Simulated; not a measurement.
**Magnetic state of MnGa from several starts**

Wanted: the moments of MnGa and the energy of each order that was tried.

Calculated with an electronic-structure code; LDA; plane-wave spin-polarised DFT, collinear, default PAW files, self-consistent single point.

In doubt: warnings of the run leave room for a lower electronic state (step 3), so energies may not be the lowest and differences between runs may mislead.

## 1. Set-up

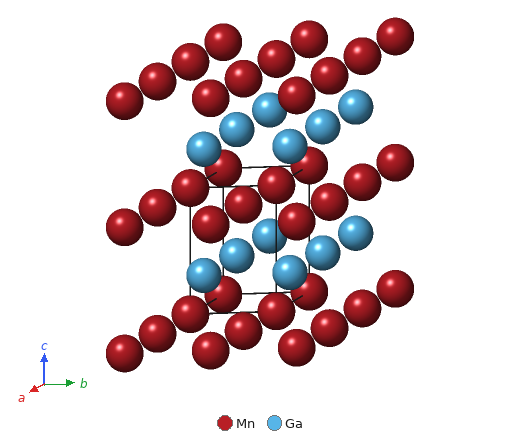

The starting structure, seen slightly off an axis (manganese red, gallium blue). 3×2×2 cells are drawn. Some periodic images of atoms are drawn too.

## 2. Order 1, typed as ferro +

A self-consistent run from these starting moments shows which magnetic state they lead to.

All moments start parallel, the simplest order.

input.yaml

```yaml
crystal:
  lattice:
    - [2.7474042958, 0.0, 0.0]
    - [-1.3737021479, 2.3793219146, 0.0]
    - [0.0, 0.0, 4.118838]
  atoms:
    - { symbol: Mn, position: [0.0, 0.0, 0.0], spin: 3.5 }
    - { symbol: Ga, position: [0.33333333, 0.66666667, 0.5] }
magnetization:
  spin_polarized: true
kpoints:
  mp_grid: { grid: [16, 16, 10] }
hamiltonian:
  xc: lda
scf:
  occupations: { method: fermi_dirac, width: 0.1 }
checkpoint:
  write: ground.run
  compress: false
  write_wavefunctions: false
  write_every: 100000
output:
  write_density: true
  write_potential: true
  elf: true
  volumetric_format: npy
```

Run with:

```sh
$ dft run input.yaml --threads 2 --pin off --max-ram 5120MiB --backend cpu --events-out ev --progress --plain --runs-dir out
```

Numbers of over 12 decimals in the logs are rounded to 6 here.

The program printed:

```text
Engine: dft, aarch64-unknown-linux-gnu
Pseudopotentials: kind: paw
Pseudopotential: Mn, paw, valence charge 15, recommended cutoff 420 eV (normal), Mn.paw
Pseudopotential: Ga, paw, valence charge 13, recommended cutoff 420 eV (normal), Ga.paw
Functional definition: SPW92
  exchange = slater_x
  correlation = pw_c
Crystal: 2 atoms, lattice volume = 26.925 Å³
Basis set: ecut = 420 eV, 523 PW (Γ)
Bands: 20, of which v1, the nominal top of the filled ones, is band 14 counted from 1 (13 counted from 0)
Symmetry: 12 space group operations
Space group: P-6m2 (ITA 187), of the structure as read, at distance tolerance 3.0e-5 Å
Magnetic group: BNS 187.209 (UNI 1439), of the structure as read, at distance tolerance 3.0e-5 Å
k-points: 180 of 2560 (time reversal used)
Non-local potential: Mn, projectors of the file, l = 0: 3, l = 1: 2, l = 2: 3, l = 3: 1
Non-local potential: Ga, projectors of the file, l = 0: 2, l = 1: 2, l = 2: 3, l = 3: 1
PAW form: soft (Blöchl's): semilocal exchange-correlation on the pseudo side does not see the compensation charge
PAW frozen core: Mn, regenerated for the run's functional, and the local potential with it (the file was generated under x = pbe(κ = 0.804, μ = 0.219515), c = pbe(β = 0.066725))
PAW frozen core: Ga, regenerated for the run's functional, and the local potential with it (the file was generated under x = pbe(κ = 0.804, μ = 0.219515), c = pbe(β = 0.066725))
PAW one-centre angular grid: Mn, 590 points (default); XC on 64 Gauss nodes
PAW one-centre angular grid: Ga, 590 points (default); XC on 64 Gauss nodes
Initial density: superposition of atomic densities (chi_scale 0.1, normalization cell)
Starting moments: Σ|m| = 3.5 μB on 1 of 2 sites
Initial wavefunctions: pseudopotential atomic-orbital guess
Functional: x = slater, c = lda
SCF iter   1: F=—  HF=-7548.691325 eV  |F-HF|=—  |Δ(HF+E_count)|=         —  Δρ=1.42e-1 (↑1.42e-1 ↓8.05e-2)  dr2=1.33e0  dr2_m=2.90e0  M=1.697 μB ∫|m|=1.865 μB  β_m=0.30  ethr=3.10e-3  ⟨swp⟩=4.4  Hψ=28591  notcnv=0
Mixer restart at iter 1: flushing history
preconditioner: auto → none  [metal: Δε(μ)=0.009 eV  Ē_g=13.768 eV  σ=0.100 eV  W_gap=0.02  n_scr=8 (ndim 8)  ℏωp=32.0 eV  f_vac=0.000  D(μ)=1.39/eV (n_scr^D=22)  sad-step TF]
SCF iter   2: F=—  HF=-7547.797228 eV  |F-HF|=—  |Δ(HF+E_count)|=   8.94e-1  Δρ=5.75e-2 (↑5.75e-2 ↓5.52e-2)  dr2=4.18e-1  dr2_m=7.30e-1  M=1.940 μB ∫|m|=2.142 μB  β_m=0.42  ethr=3.10e-3  ⟨swp⟩=2.4  Hψ=12692  notcnv=0  defer=29
SCF iter   3: F=—  HF=-7548.264423 eV  |F-HF|=—  |Δ(HF+E_count)|=   4.67e-1  Δρ=5.84e-2 (↑5.84e-2 ↓2.19e-2)  dr2=4.16e-1  dr2_m=3.80e-1  M=1.764 μB ∫|m|=1.968 μB  β_m=0.38  ethr=1.49e-3  ⟨swp⟩=3.5  Hψ=14657  notcnv=0  defer=29
SCF iter   4: F=—  HF=-7548.145704 eV  |F-HF|=—  |Δ(HF+E_count)|=   1.19e-1  Δρ=9.98e-3 (↑3.68e-3 ↓9.98e-3)  dr2=1.70e-2  dr2_m=9.18e-3  M=1.884 μB ∫|m|=2.112 μB  β_m=0.44  ethr=1.49e-3  ⟨swp⟩=2.0  Hψ=11920  notcnv=0  defer=23
SCF iter   5: F=—  HF=-7548.201269 eV  |F-HF|=—  |Δ(HF+E_count)|=   5.56e-2  Δρ=3.53e-3 (↑9.03e-4 ↓3.53e-3)  dr2=2.99e-3  dr2_m=8.49e-4  M=1.825 μB ∫|m|=2.054 μB  β_m=0.67  ethr=6.06e-5  ⟨swp⟩=2.6  Hψ=14014  notcnv=0  defer=23
SCF iter   6: F=—  HF=-7548.207367 eV  |F-HF|=—  |Δ(HF+E_count)|=   6.10e-3  Δρ=1.09e-3 (↑1.09e-3 ↓6.62e-4)  dr2=3.13e-4  dr2_m=1.14e-4  M=1.781 μB ∫|m|=2.006 μB  β_m=0.68  ethr=1.07e-5  ⟨swp⟩=2.4  Hψ=14197  notcnv=0  defer=25
SCF iter   7: F=—  HF=-7548.207463 eV  |F-HF|=—  |Δ(HF+E_count)|=   9.68e-5  Δρ=1.18e-3 (↑1.18e-3 ↓1.51e-4)  dr2=3.12e-4  dr2_m=1.02e-4  M=1.777 μB ∫|m|=2.000 μB  β_m=0.82  ethr=1.12e-6  ⟨swp⟩=2.1  Hψ=10152  notcnv=0  defer=25
SCF iter   8: F=—  HF=-7548.207556 eV  |F-HF|=—  |Δ(HF+E_count)|=   9.28e-5  Δρ=2.49e-4 (↑2.49e-4 ↓2.66e-5)  dr2=1.94e-5  dr2_m=3.77e-6  M=1.781 μB ∫|m|=2.004 μB  β_m=0.91  ethr=1.11e-6  ⟨swp⟩=2.0  Hψ=8318  notcnv=0  defer=25
SCF iter   9: F=—  HF=-7548.207563 eV  |F-HF|=—  |Δ(HF+E_count)|=   6.73e-6  Δρ=1.47e-5 (↑1.15e-5 ↓1.47e-5)  dr2=1.24e-7  dr2_m=7.69e-9  M=1.782 μB ∫|m|=2.005 μB  β_m=0.87  ethr=6.93e-8  ⟨swp⟩=2.0  Hψ=8744  notcnv=0  defer=25
SCF iter  10: F=—  HF=-7548.207563 eV  |F-HF|=—  |Δ(HF+E_count)|=   3.60e-8  Δρ=2.50e-5 (↑2.50e-5 ↓8.35e-6)  dr2=3.23e-7  dr2_m=1.76e-8  M=1.782 μB ∫|m|=2.005 μB  β_m=0.87  ethr=4.42e-10  ⟨swp⟩=2.0  Hψ=12055  notcnv=0  defer=25
SCF iter  11: F=—  HF=-7548.207563 eV  |F-HF|=—  |Δ(HF+E_count)|=   4.09e-8  Δρ=3.98e-6 (↑3.98e-6 ↓7.00e-7)  dr2=2.95e-9  dr2_m=1.01e-9  M=1.782 μB ∫|m|=2.005 μB  β_m=0.77  ethr=4.42e-10  ⟨swp⟩=2.0  Hψ=11618  notcnv=0  defer=25
SCF iter  12: F=-7548.207563 eV  HF=-7548.207563 eV  |F-HF|=4.11e-9  |Δ(HF+E_count)|=  5.15e-10  Δρ=2.40e-6 (↑2.40e-6 ↓1.34e-6)  dr2=4.45e-9  dr2_m=7.58e-11  M=1.782 μB ∫|m|=2.005 μB  ethr=1.06e-11  ⟨swp⟩=1.6  Hψ=20132  notcnv=0
SCF 1 converged in 12 iterations: F = -7548.207563 eV  dr2 = 4.45e-9
  greatest PAW one-centre occupation: 1.001 electrons in one spin orbital (limit 2), on the Mn atom at site 0 (counted from 0), in its partial waves of l = 1
SCF converged after 12 iterations
Magnetization: 1.7821 μB (14.8911 up, 13.1089 down)
Absolute magnetization: 1.9981 μB (∫|ρ↑−ρ↓|, with the PAW one-centre terms)
Spin contamination: 0.0443 ħ² per cell (⟨S²⟩ above its minimum at these occupations)
Per-site moments (μB) at R_I (Å): [(1.835902, 1.072284), (-0.060033, 1.072284)]
Free energy (F): -7548.207563 eV
Harris-Foulkes:  -7548.207563 eV  (|F-HF|=4.11e-9)
Internal energy: -7548.154652 eV  (E = F + TS)
E sigma→0 (E₀):  -7548.181107 eV
Entropy (-TS):   -0.052911 eV (-26.456 meV/atom)
Fermi energy:    14.691696 eV
--- Per-component energies (eV) ---
  E_band       = -204.901367
  E_kinetic    = 423.546415
  E_local      = -3370.544848  (includes V_loc(G=0)·N_el)
  E_nonlocal   = 671.113484
  E_hartree    = 1493.637941
  E_xc         = -183.269281
  E_vxc        = -205.855646  (∫ρ·V_xc dr)
  E_paw        = -3153.803880  (= ΣΔE_a)
  E_vpaw       = -710.433500  (= ΣTr[D̂ρ^β])
  E_aug_tail   = -0.000148  (compensation charges beyond the density's cutoff)
  E_ewald      = -3430.946769
  E_core_change = 2.112433  (= ΣΔE_core)
  E_smearing   = -0.052911  (= −TS)
  E_closure    = 0.000000  (closes the sum)
  Σ components = -7548.207563   (vs F -7548.207563, Δ=0.00e0)
--- Band table (eV; the first three rows and the last of 360) ---
  k-point 0 ↑: bands = [... 10 lower, 11.3582, 12.5732, 13.3794, 13.3794, 14.1734, 14.1734, 17.9585, 28.5400, ... 2 higher]
  k-point 1 ↑: bands = [... 10 lower, 10.9532, 12.5826, 13.3838, 13.3838, 14.1684, 14.1684, 18.5201, 28.5681, ... 2 higher]
  k-point 2 ↑: bands = [... 10 lower, 10.0459, 12.5937, 13.3956, 13.3956, 14.1550, 14.1550, 19.9203, 28.6375, ... 2 higher]
  k-point 179 ↓: bands = [... 10 lower, 12.2941, 13.0273, 13.8774, 14.0226, 15.2314, 17.8158, 18.1146, 18.8296, ... 2 higher]
```

Wall time 17 s (2 threads of Arm Neoverse V1, shared host); peak memory 0.5 GiB; 32 s of CPU time.

Reading the cycles: dr2 is the Hartree energy of the density residual (eV), the measure of convergence; HF is the Harris–Foulkes estimate of the energy, which meets the free energy F at convergence.

Site moment by atom:

| atom | site moment (μB) |
| --- | --- |
| Mn1 | 1.84 |
| Ga2 | -0.06 |

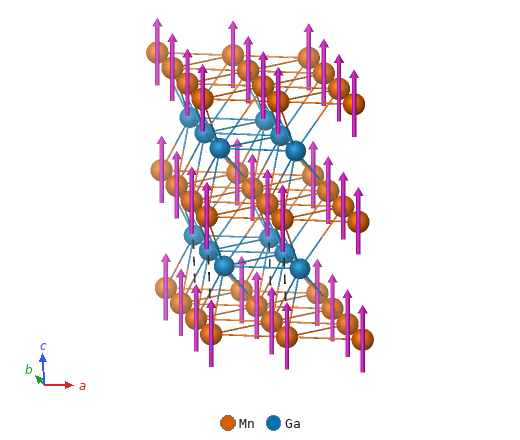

Site moment as arrows, the longest 1.84 μB. Up and down stand for the sign. Arrows give size and sign along the axis of quantisation, drawn up and down the page. 2×3×2 cells are drawn. Some periodic images of atoms are drawn too.

The run ends ferromagnetic, with moments up to 1.84 μB.

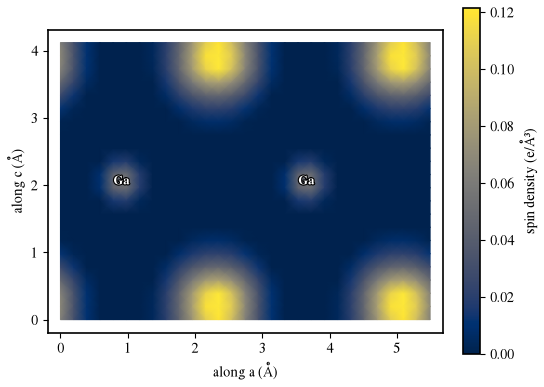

Spin density in the ac plane at fractional y = 0.667, with atoms of Ga within 0.2 Å of it.

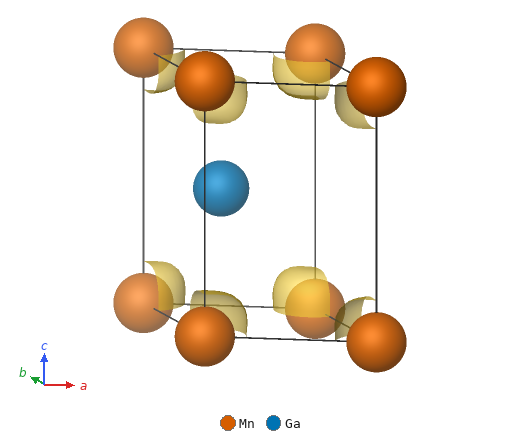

Surface of spin density = 0.25 e/Å³, which holds about 70 % of the integral of its size.

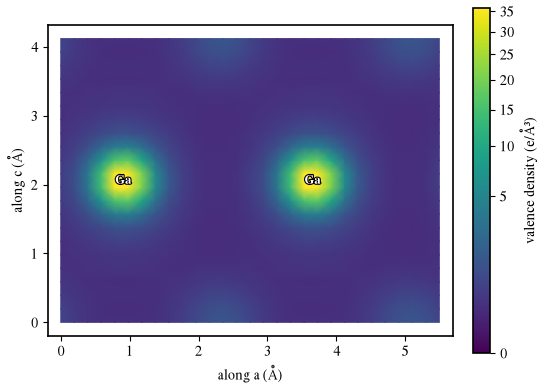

Valence density in the ac plane at fractional y = 0.667, with atoms of Ga within 0.2 Å of it. It is the smooth field of the valence electrons, not physical close to the nuclei. The colour scale is stretched toward low values.

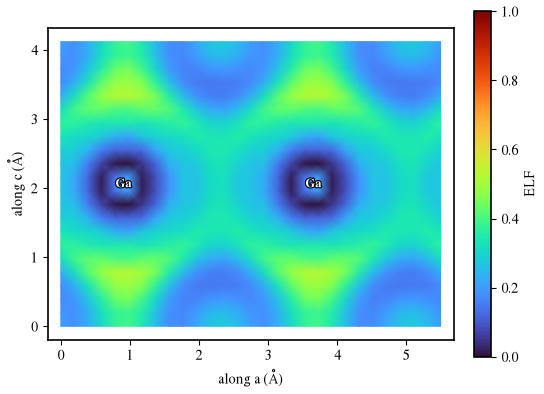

ELF in the ac plane at fractional y = 0.667, with atoms of Ga within 0.2 Å of it. It is the smooth field of the valence electrons, not physical close to the nuclei.

## 3. Start 2: antiferro q=(0,1/2,1/2) +−

Wavevectors q are in fractions of the reciprocal vectors of the first cell as typed.

Opposed moments come next.

This order needs a doubled cell of 4 atoms.

input.yaml, the sections that differ from step 2:

```yaml
crystal:
  lattice:
    - [2.7474042958, 0.0, 0.0]
    - [-2.7474042958, 4.7586438292, 0.0]
    - [-1.3737021479, 2.3793219146, 4.118838]
  atoms:
    - { symbol: Mn, position: [0.0, 0.0, 0.0], spin: 3.5 }
    - { symbol: Mn, position: [0.0, 0.5, 0.0], spin: -3.5 }
    - { symbol: Ga, position: [0.33333333, 0.083333335, 0.5] }
    - { symbol: Ga, position: [0.33333333, 0.583333335, 0.5] }
kpoints:
  mp_grid: { grid: [18, 9, 18] }
# magnetization, hamiltonian, scf, checkpoint: as in step 2
# output: removed
```

The program printed:

```text
[...]
Crystal: 4 atoms, lattice volume = 53.849 Å³
Basis set: ecut = 420 eV, 1031 PW (Γ)
Bands: 38, of which v1, the nominal top of the filled ones, is band 28 counted from 1 (27 counted from 0)
Symmetry: 4 space group operations
[...]
k-points: 455 of 2916 (time reversal used)
[...]
Starting moments: Σ|m| = 7 μB on 2 of 4 sites
Starting magnetic order: antiferromagnet; a translation exchanges its spin sublattices: spin-degenerate at every k-point
[...]
SCF iter   1: F=—  HF=-15097.449702 eV  |F-HF|=—  |Δ(HF+E_count)|=         —  Δρ=1.23e-1 (↑1.23e-1 ↓1.23e-1)  dr2=2.54e0  dr2_m=6.74e0  M=0.000 μB ∫|m|=3.473 μB  β_m=0.30  ethr=3.10e-3  ⟨swp⟩=4.7  Hψ=57551  notcnv=0  defer=225
[...]
spin=Collinear: Kerker preconditioning applied to the charge; magnetization (m = ρ↑ − ρ↓) channel mixes plain (no charge-response kernel on spin).
SCF iter   2: F=—  HF=-15095.536473 eV  |F-HF|=—  |Δ(HF+E_count)|=    1.91e0  Δρ=5.99e-2 (↑5.99e-2 ↓5.99e-2)  dr2=7.77e-1  dr2_m=1.66e0  M=0.000 μB ∫|m|=4.113 μB  β_m=0.43  ethr=3.10e-3  ⟨swp⟩=3.1  Hψ=31434  notcnv=0  defer=649
[...]
SCF iter  13: F=-15096.317504 eV  HF=-15096.317504 eV  |F-HF|=2.08e-9  |Δ(HF+E_count)|=   2.61e-9  Δρ=1.02e-6 (↑1.02e-6 ↓1.02e-6)  dr2=2.22e-9  dr2_m=2.99e-11  M=0.000 μB ∫|m|=3.948 μB  ethr=3.74e-11  ⟨swp⟩=1.3  Hψ=44485  notcnv=0
SCF 1 converged in 13 iterations: F = -15096.317504 eV  dr2 = 2.22e-9
[...]
Starting moments: Σ|m| = 7 μB on 2 of 4 sites; this step starts from the density that it was given
[...]
the translation (0, 0.5, 0) carries every atom to within crystal.symmetry.tolerance of an atom of its element with the starting moment reversed, but both spin channels are solved: the run starts from a saved state that isn't shown to keep it, or this solve from the single point that its walk made first
iter 1 solved again at ethr=3.96e-12 eV; its pass at ethr=1.79e-6 eV (dr2=2.22e-9 eV) is discarded
[...]
SCF iter   2: F=-15096.317504 eV  HF=-15096.317504 eV  |F-HF|=7.41e-8  |Δ(HF+E_count)|=   9.97e-9  Δρ=5.73e-6 (↑5.73e-6 ↓5.73e-6)  dr2=7.70e-8  dr2_m=3.82e-10  M=-0.000 μB ∫|m|=3.948 μB  ethr=3.96e-12  ⟨swp⟩=1.4  Hψ=136652  notcnv=0
SCF 2 converged in 2 iterations: F = -15096.317504 eV  dr2 = 7.70e-8
WARN: an SCF from ferromagnetic starting moments (-3.50, -3.50, 0.00, 0.00 Bohr magnetons, atom by atom) was not made, by what the run has read of turns of its moments that order reads lower: the deck asks for what bars it, or types moments that do (magnetization.spin_polarized, in the input reference, names some of the keys), or the run goes by scf.lower_state_search: light, the default, which as a rule tries one only behind a close that has lost an order of both signs, or on which an open d or half-filled 4f shell of a PAW file has lost a moment that was set nearer to Hund's than to what is left; [rest of the remark cut]
SCF converged after 13 iterations
Magnetization: 0.0000 μB (28.0000 up, 28.0000 down)
Absolute magnetization: 3.9496 μB (∫|ρ↑−ρ↓|, with the PAW one-centre terms)
[...]
Per-site moments (μB) at R_I (Å): [(1.833503, 1.072284), (-1.833503, 1.072284), (1.767716327442842e-16, 1.072284), (-1.1446165989250704e-16, 1.072284)]
Free energy (F): -15096.317504 eV
[...]
Internal energy: -15096.162155 eV  (E = F + TS)
E sigma→0 (E₀):  -15096.239829 eV
Entropy (-TS):   -0.155349 eV (-38.837 meV/atom)
Fermi energy:    14.749667 eV
[...]
```

The job ended after 2.5 min (2 threads; peak memory 1.6 GiB).

Site moment by atom:

| atom | site moment (μB) |
| --- | --- |
| Mn1 | 1.83 |
| Mn2 | -1.83 |
| Ga3 | 0.00 |
| Ga4 | 0.00 |

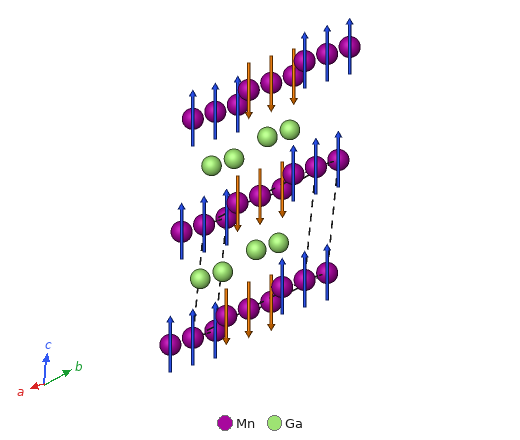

Site moment as arrows, the longest 1.83 μB. Up and down stand for the sign. Arrows give size and sign along the axis of quantisation, drawn up and down the page. The two directions have two colours. 2×1×2 cells are drawn. Some periodic images of atoms are drawn too.

The run ends antiferromagnetic, with moments up to 1.83 μB, 24.4 meV an atom above the first run in free energy.

(Part 1 of 2 ends here.)

[Logs and program files are shortened in this print: banners, set-up blocks, solver, clock and traceback lines can be left out without a mark of their own.]

[Logs are printed without paths, hosts, clocks, repeated set-up lines and the standing remarks that a program may print on its own settings, such as how far it seeks lower states.]

[Hosts, paths, dates, database ids (printed as entryN), source tags and the programs' standing remarks are cut or masked in the printed files.]

[Where a cell is said to come from a database of computed structures, the database is the Materials Project.]
